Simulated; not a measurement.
# Charge state 0 of H_i (bond centre, by S) in SrAl2S4 (Cccm), part 2 of 2

Aim: the structure, spin and electronic states of H_i (bond centre, by S) in SrAl2S4 (Cccm) with charge 0. The model is a cell of 56 host atoms with 1 H put in.

Plane-wave PAW DFT, PBEsol; relaxation and single points of a defect supercell.

So far: The starting structure; Relaxation, PBEsol.

### Step 3. Single point on the relaxed structure

Level of this step: plane-wave PAW DFT, PBEsol; single point of a neutral defect supercell on the structure relaxed with PBEsol.

The relaxed structure is kept and the sampling changed to a 2×2×2 shifted mesh. This run also reports how far each state near the gap is spread, and the spin density at the nuclei.

The sampling is now a 2×2×2 shifted mesh.

The input, q0_M1.point/input.yaml:

```yaml
crystal:
  checkpoint: "../q0_M1.relax.run"
  host: checkpoint
basis:
  ecutwfc: 420
  xc_grid: 2
hamiltonian:
  xc: pbesol
kpoints:
  mp_grid: { grid: [2, 2, 2], shift: [0.5, 0.5, 0.5] }
magnetization:
  spin_polarized: true
  initial_magnetization: 1
  spin_locking: { lock_magnetization: hard }
scf:
  occupations: { method: fermi_dirac, width: 0.01 }
  max_iter: 100
output:
  forces: true
  eigenvalues: true
  charged_corrections:
    epsilon: [5.15, 4.65, 4.64]
    static_epsilon: [9.32, 8.46, 7.92]
    defect_position: [0.351651, 0.648349, 0.484073]
  eigenstates: { localisation: true }
  populations: true
  efg: {}
checkpoint:
  read: "../q0_M1.relax.run"
  write: "../q0_M1.point.run"
  compress: false
  write_wavefunctions: false
  write_every: 100000
```

Launch:

```sh
dft run input.yaml --threads 4 --pin off --max-ram 7536MiB --backend cpu --events-out ev --progress --plain --runs-dir out
```

Numbers of over 12 decimals in the logs are rounded to 6 here.

Log:

```text
[...]
crystal.checkpoint: the structure is that of <dir>, a `relax` run, at its step 10: its result, under pbesol at a charge of 0 e; 57 atoms read, 0 with a starting moment; crystal.structure_sha256 for this input is
Sr: output.efg is read without spin–orbit coupling, which moves field gradients at and beside such atoms by some per cent and up to a factor of two; PAW files take it under magnetization.noncollinear and magnetization.spin_orbit
[...]
Crystal: 57 atoms, lattice volume = 1277.713 Å³
Basis set: ecut = 420 eV, 24919 PW (Γ), exchange–correlation on 200×162×160 points (8 copies of the dense FFT grid, shifted against one another)
Bands: 218, of which v1, the nominal top of the filled ones, is band 161 counted from 1 (160 counted from 0)
Symmetry: 1 space group operations
[...]
k-points: 4 of 8 (time reversal used)
[...]
Starting moments: Σ|m| = 1 μB on 57 of 57 sites; this step starts from the density that it was given
[...]
SCF iter   6: F=-64742.936708 eV  HF=-64742.936708 eV  |F-HF|=3.56e-8  |Δ(HF+E_count)|=   3.18e-7  Δρ=4.06e-7 (↑4.03e-7 ↓4.06e-7)  dr2=1.72e-8  dr2_m=6.97e-11  M=1.000 μB ∫|m|=1.058 μB  ethr=3.12e-11  ⟨swp⟩=9.5  Hψ=8455  notcnv=0
SCF 1 converged in 6 iterations: F = -64742.936708 eV  dr2 = 1.72e-8
[...]
SCF converged after 6 iterations
Stability checked in part: among states of this total moment the steps that led to this state did not find it unstable. No probe was made; neither looks for a lower state of another moment (fixed_total_moment; see scf.lower_state_search)
Magnetization: 1.0000 μB (161.0000 up, 160.0000 down)
Absolute magnetization: 1.0590 μB (∫|ρ↑−ρ↓|, with the PAW one-centre terms)
[...]
Per-site moments (μB) at R_I (Å): [(0.000691718, 1.261772), (0.00306832, 1.217256), (0.000232483, 1.256976), [... 54 left out ...]
Free energy (F): -64742.936708 eV
[...]
Internal energy: -64742.936708 eV  (E = F + TS)
E sigma→0 (E₀):  -64742.936708 eV
Fermi energy:    6.631958 (↑ 7.365228, ↓ 5.662296) eV
[...]
--- Forces (eV/Å), atoms counted from 1 ---
  atom   1  Sr    -0.00215928    -0.00588273    -0.00405975
  atom   2  Sr     0.00049534    -0.00142174    -0.00664808
  [... 7 atoms left out ...]
  atom  10  Al     0.00700866    -0.00416156    -0.01016056
  [... 2 atoms left out ...]
  atom  13  Al    -0.02568177    -0.01653249     0.00746125
  [... 12 atoms left out ...]
  atom  26  S      0.02755302     0.02638433     0.00562892
  [... 2 atoms left out ...]
  atom  29  S     -0.00873289    -0.00865017    -0.00488801
  [... 1 atom left out ...]
  atom  31  S     -0.01929910     0.00855251    -0.00288841
  [... 9 atoms left out ...]
  atom  41  S     -0.02009135     0.00447694     0.00624874
  [... 5 atoms left out ...]
  atom  47  S      0.02135908     0.00560624     0.00211082
  [... 2 atoms left out ...]
  atom  50  S      0.02120936    -0.00997658    -0.01069493
  [... 2 atoms left out ...]
  atom  53  S     -0.01850375    -0.00042066    -0.00359576
  [... 3 atoms left out ...]
  atom  57  H     -0.00506507     0.00414419     0.00365982
  max |Σ_I F_I| component: 3.16e-5 eV/Å
--- PAW observables at the nuclei: V_zz in 10²¹ V/m², potentials from the cell's mean, atoms counted from 1 ---
  [... 18 lines on atoms farther from the defect left out ...]
  atom  10  Al V_zz =    -0.959773   η = 0.2695   by run symmetry: allowed
            electrostatic potential = -1226.618811 V   contact ρ = 10041.411652 e/Å³   contact ρ_s (e/Å³): all electrons -0.018076, valence -0.016519
  [... 4 lines on atoms farther from the defect left out ...]
  atom  13  Al V_zz =    -1.087349   η = 0.3143   by run symmetry: allowed
[...]
atom  26  S  V_zz =   +10.633326   η = 0.7479   by run symmetry: allowed
[...]
atom  29  S  V_zz =    -5.837947   η = 0.5191   by run symmetry: allowed
[...]
atom  31  S  V_zz =    -5.209947   η = 0.6287   by run symmetry: allowed
[...]
atom  41  S  V_zz =    -5.016868   η = 0.5897   by run symmetry: allowed
[...]
atom  47  S  V_zz =    -5.322995   η = 0.0996   by run symmetry: allowed
[...]
atom  50  S  V_zz =    -5.019743   η = 0.5869   by run symmetry: allowed
[...]
atom  53  S  V_zz =    -5.321846   η = 0.1131   by run symmetry: allowed
[...]
atom  57  H  V_zz =    +0.779005   η = 0.3376   by run symmetry: allowed
[...]
--- Band table (eV; the first three rows and the last of 8) ---
[...]
[... further k-points left out ...]
--- Löwdin populations: 57 sites ---
  site symbol       q [e]    m [muB]
     0     Sr      8.3231     0.0019
     1     Sr      8.3211     0.0002
  [... 7 atoms left out ...]
     9     Al      2.4571     0.0080
  [... 2 atoms left out ...]
    12     Al      2.5090     0.1726
  [... 12 atoms left out ...]
    25      S      6.4903     0.4234
  [... 2 atoms left out ...]
    28      S      6.5389     0.0020
  [... 1 atom left out ...]
    30      S      6.5708     0.0050
  [... 9 atoms left out ...]
    40      S      6.5615     0.0002
  [... 5 atoms left out ...]
    46      S      6.5541     0.0441
  [... 2 atoms left out ...]
    49      S      6.5615     0.0002
  [... 2 atoms left out ...]
    52      S      6.5543     0.0431
  [... 3 atoms left out ...]
    56      H      1.0512     0.1573
  spilling = 0.012530 (of n_electrons = 321.000000)
```

Elapsed: 65 s, on 4 threads of Intel Xeon 6975P-C (Granite Rapids), shared host; peak memory 5.5 GiB.

The column dr2 measures how far the density is from self-consistency, as an energy; F and HF (Harris–Foulkes) agree once it is small.

Under PBEsol at a 2×2×2 shifted mesh the largest force component on this structure is 0.03 eV/Å.

States next to the filling edge at the first k-point, on the run's own zero (eigenstates.tsv). The participation number counts the atoms that a state is spread over, of 57; bands count from 0.

```
spin  band  energy (eV)  occupation  participation  largest share on  share
down   154        4.005        1.00           35.8               S26   0.05
down   155        4.195        1.00           36.1               S48   0.05
down   156        4.268        1.00           28.9               S51   0.06
down   157        4.295        1.00           29.1               S52   0.06
down   158        4.314        1.00           28.6               S38   0.06
down   159        4.340        1.00           21.9               S30   0.08
down   160        6.974        0.00            5.6               S26   0.33
down   161        8.432        0.00           42.3               Sr5   0.05
down   162        8.520        0.00           46.4              Al24   0.04
down   163        8.543        0.00           47.1              Al21   0.04
down   164        8.625        0.00           46.5              Al19   0.03
  up   155        4.184        1.00           35.9               S48   0.05
  up   156        4.257        1.00           30.4               S51   0.06
  up   157        4.289        1.00           34.6               S52   0.05
  up   158        4.309        1.00           29.3               S54   0.08
  up   159        4.317        1.00           35.7               S48   0.05
  up   160        6.291        1.00            5.3               S26   0.34
  up   161        8.426        0.00           42.3               Sr5   0.05
  up   162        8.512        0.00           46.8              Al20   0.04
  up   163        8.537        0.00           47.5              Al21   0.04
  up   164        8.621        0.00           47.1              Al19   0.03
  up   165        8.664        0.00           52.0              Al14   0.03
```

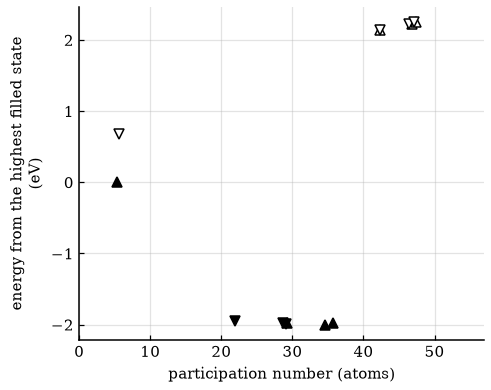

States next to the filling edge at the first k-point: energy against spread. Filled marks are occupied, open marks empty; triangles up and down are the spins.

Under PBEsol at the first k-point of a 2×2×2 shifted mesh, the highest filled state is spin up, spread over 5 of 57 atoms, and the lowest empty one, 0.68 eV above it, is spin down, spread over 6 of 57 atoms.

Löwdin populations of the atoms near the centre, and their excess over far atoms of the same element, which can also hold differences between inequivalent host sites (the log counts sites from 0):

| atom | distance from the centre (Å) | electrons | excess |
| --- | --- | --- | --- |
| H57 | 0.80 | 1.051 | - |
| Al13 | 1.41 | 2.509 | 0.053 |
| S26 | 1.58 | 6.490 | -0.079 |
| Al10 | 2.38 | 2.457 | 0.001 |
| S29 | 2.57 | 6.539 | -0.031 |
| S53 | 3.18 | 6.554 | -0.015 |
| S47 | 3.20 | 6.554 | -0.016 |
| S31 | 3.45 | 6.571 | 0.001 |

The largest moments in the atoms' spheres: S26 0.14, H57 0.13, S47 0.03, S53 0.03, S30 0.03, Al13 0.02 μB.

Isotropic hyperfine couplings from the contact spin densities (Fermi contact term with core polarisation, no dipolar part), the largest:

```
atom  isotope  distance from the centre (Å)  contact spin density (e/Å³)  A (MHz)
Al13     27Al                          1.41                         2.21    381.5
 H57       1H                          0.80                        0.422    279.7
 S26      33S                          1.58                         1.65     84.0
 Al9     27Al                          6.18                        0.472     81.5
 S30      33S                          4.51                        0.985     50.1
Al15     27Al                          5.73                       0.0611     10.6
 S47      33S                          3.20                        0.158      8.0
 S53      33S                          3.18                        0.155      7.9
 S31      33S                          3.45                        0.146      7.4
Al14     27Al                          4.93                       0.0373      6.4
```

### Step 4. Summary of results

```yaml
charge: 0
total_moment: 1.00 μB, locked in the input
energy_gained_in_the_first_finished_relaxation_of_this_state_as_set_up: 6.48 eV, from the start as set up
largest_displacement_from_the_places_given_at_the_start: 0.80 Å
neighbours_of_h57: Al 1.67, S 1.71, S 2.65, Al 3.11, S 3.13, S 3.13 Å
highest_filled_state_at_the_first_k_point: spin up, spread over 5 of 57 atoms
lowest_empty_state_at_the_first_k_point: 0.68 eV above it, spin down, spread over 6 of 57 atoms
largest_contact_hyperfine_coupling: 382 MHz (27Al, Al13)
```

In words: At charge 0 the cell relaxes by 6.48 eV from its start (a figure that depends in part on that start) in its first finished relaxation; after the last one (PBEsol) atoms stand up to 0.80 Å from the places given at the start; at the first k-point the highest filled state is spread over 5 of 57 atoms and the lowest empty one lies 0.68 eV above it. place-levels (PBEsol) holds charge 0 at 1 μB, and puts (+1/0) at 2.97 eV (no change of the lowest state) and (0/−1) at 1.07 eV (no change of the lowest state) above the valence top, with a gap of 3.80 eV. The energy fell by 6.482 eV from the randomly displaced start; against the sites as typed, H57 ends farthest off, by 0.80 Å, once the mean shift is taken out. H57 ends 0.80 Å from where it was put, so the defect's name tells the start alone. What this leaves open: PBEsol makes the gap too small and tends to spread out bound carriers.

[Logs are printed without paths, hosts, clocks, repeated set-up lines and the standing remarks that a program may print on its own settings, such as how far it seeks lower states.]

[Hosts, paths, dates, database ids (printed as entryN), source tags and the programs' standing remarks are cut or masked in the printed files.]

[A defect's name tells the site on which it was built; relaxed atoms can leave that site.]

[For some hosts the program warned that the k-mesh of the response run may be too coarse for force constants and the static dielectric constant; such warnings are not shown here.]
